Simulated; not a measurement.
# How the field shapes the ¹⁷O line of CO₂

CO₂, tetragonal, space group P4₁2₁2 (No. 92). The field gradients at the nuclei come from a PBEsol calculation by the program. ¹⁷O has spin 5/2. Drawn is its central transition under fast spinning, to second order in the quadrupolar coupling, with 2.3 ppm of broadening; dotted lines mark the isotropic shift.

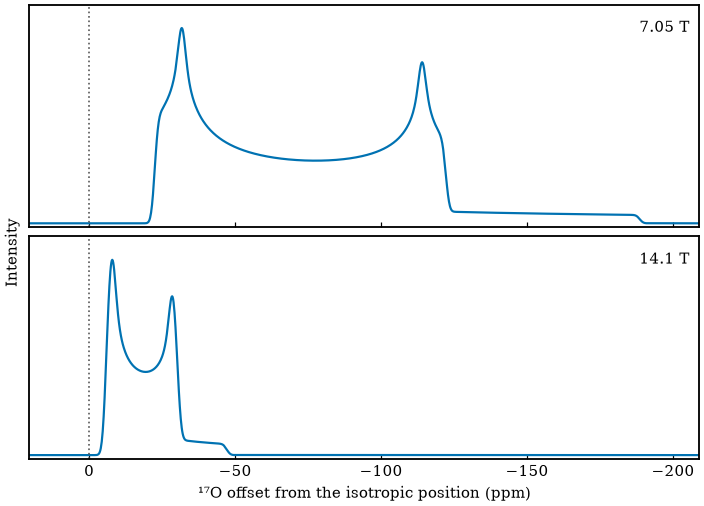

| site | neighbours | atoms in the computed cell | C_Q (MHz) | η |
| --- | --- | --- | --- | --- |
| O | one C at 1.17 Å | 8 | 4.56 | 0.09 |

One site gives one such line: its steps and horns come from crystallites in all orientations, not from several sites. The second-order effect pulls the line to the right of its isotropic position, the centre of gravity of O by 75.5 ppm at 7.05 T and by 18.9 ppm at 14.1 T. In ppm it falls with the square of the field, so the line also narrows by the same factor, 4.0. CO₂ is solid only when cold or compressed.

The run (SCF and fields at the nuclei, PBEsol, CO2, 12 atoms, k-mesh 4×4×3, cutoff 420 eV) took 2.4 s on 4 threads of Arm Neoverse V1, shared host.
